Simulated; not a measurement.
# N_O in ZrO₂: formation energy and charge states

N on an O site (N_O) in ZrO₂ (Pca2₁), in a supercell of 96 atoms, by PBEsol. Formation energies are given with chemical potentials of the pure elements. For O that is the O-rich limit. Other conditions shift all charge states alike, by an amount that depends on the compounds of N too. Each straight piece belongs to one charge state, whose charge is the slope; dots mark the transition levels.

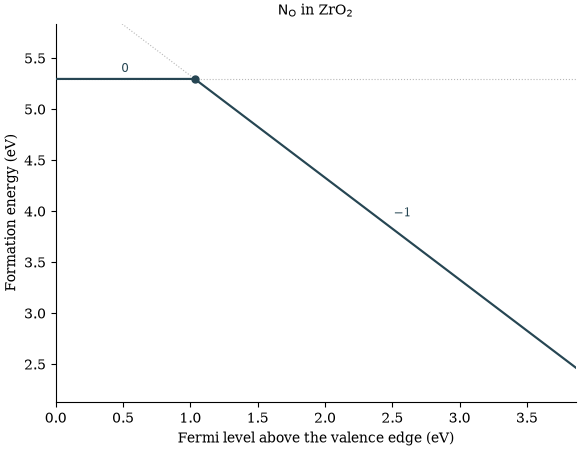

**Which charge state is the lowest with the Fermi level 2.3 eV above the valence edge, and what does the defect cost there?** −1, at 4.03 eV.

**Where is the level ε(0/−1)?** 1.03 eV above the valence edge, which is 2.83 eV below the conduction edge.

**Does it act as a donor or an acceptor when the Fermi level is in the middle of the gap?** As an acceptor: it is negatively charged.

Charge states from 0 to −1 were run. The corrections for finite cell size reach 0.07 eV. The gap of 3.86 eV is that of PBEsol, which is as a rule too small; with a hybrid functional levels can move by an eV or more too. The chemical potential of N is that of the pure element; where a compound with the host's elements holds it more firmly, the true limit is lower, which raises all these energies alike and leaves the levels alone. Whether ZrO₂ takes this structure at room conditions isn't tested here.

Values given without a source come from calculations.

Measured cost of this study's runs, whether or not they are used above, all on 8 threads of Arm Neoverse V2, shared host:

| run | level | formula | atoms | charge | k-mesh | cutoff | runs | wall time |
| --- | --- | --- | --- | --- | --- | --- | --- | --- |
| cell relaxation | PBEsol | ZrO2 | 12 | 0 | 5×6×6 | 420 eV | 1 | 35 s |
| DFPT phonons | PBEsol | ZrO2 | 12 | 0 | 5×5×5 | 420 eV | 1 | 2.5 min |
| SCF | PBEsol | ZrO2 | 12 | 0 | 5×6×6 | 420 eV | 1 | 4.6 s |
| SCF | PBEsol | ZrO2 | 96 | 0 | 1×1×1 | 420 eV | 1 | 14 s |
| relaxation of atoms | PBEsol | ZrO2 | 96 | 0 | 1×1×1 | 420 eV | 2 | 30 to 87 s each |
| relaxation of atoms | PBEsol | Zr32NO63 | 96 | -1 | 1×1×1 | 420 eV | 1 | 97 s |
| relaxation of atoms | PBEsol, spin-polarised | Zr32NO63 | 96 | 0 | 1×1×1 | 420 eV | 1 | 4.1 min |
| relaxation of atoms | PBEsol | ZrO2 | 24 | 0 | 2×1×2 | 420 eV | 1 | 6 s |
| SCF and bands | PBEsol | ZrO2 | 12 | 0 | 5×6×6 | 420 eV | 2 | 39 s each |
| SCF, from a saved state | PBEsol | Zr32NO63 | 96 | -1 | 2×2×2 | 420 eV | 1 | 1.8 min |
| SCF, from a saved state | PBEsol, spin-polarised | Zr32NO63 | 96 | 0 | 2×2×2 | 420 eV | 1 | 5.3 min |
| SCF and fields at the nuclei, from a saved state | PBEsol, spin-polarised | Zr32NO63 | 96 | 0 | 2×2×2 | 420 eV | 1 | 4.7 min |
| SCF | PBEsol | ZrO2 | 24 | 0 | 4×2×4 | 420 eV | 1 | 8.1 s |
| place-levels (post-processing) | PBEsol | Zr32NO63 | 96 | 0 | – | – | 1 | 0.25 s |

Each time is that of one step. Some steps read the files of earlier runs, which need not all be listed here.
